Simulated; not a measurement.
# GaN: vibrational heat capacity

GaN in the hexagonal space group P6₃mc, with a = 3.183 Å and c = 5.184 Å. The phonons behind the curve were computed with r²SCAN by finite displacements in a 3 × 3 × 2 supercell (a plane-wave cutoff of 500 eV and 9 × 9 × 6 k-points for the unit cell), at the computed lattice constants.

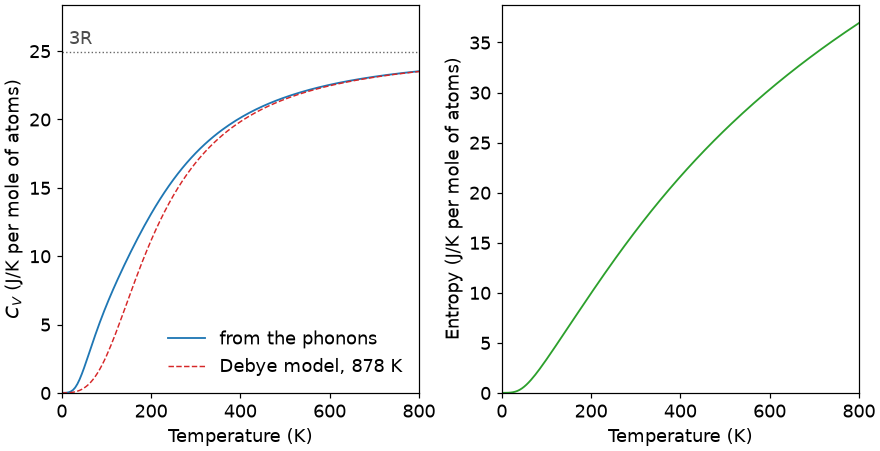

At 300 K the heat capacity is 17.5 J/K per mole of atoms, 70 % of the classical 3R = 24.9. Half of 3R is reached at 189 K and 90 % at 589 K. The highest phonon frequency is 738 cm⁻¹, which corresponds to 1062 K: far below that temperature the stiffest modes are hardly excited. The dashed line is a Debye model with 878 K, taken from the second moment of the spectrum. It departs most near 105 K, where it is 3.7 J/K lower than the sum over the computed modes. The vibrational entropy at 300 K is 16.1 J/K per mole of atoms. All of this is harmonic, at constant volume.

Run time: 12 min on 1 × NVIDIA GB200 (shared by up to 2 runs) with 18 threads of Arm Neoverse V2, shared host (finite-displacement phonons and thermal conductivity, r2SCAN, GaN, 4 atoms in the unit cell, k-mesh 9×9×6, cutoff 500 eV, supercell 3×3×2, third-order supercell 3×3×2, dense mesh 17×17×9).
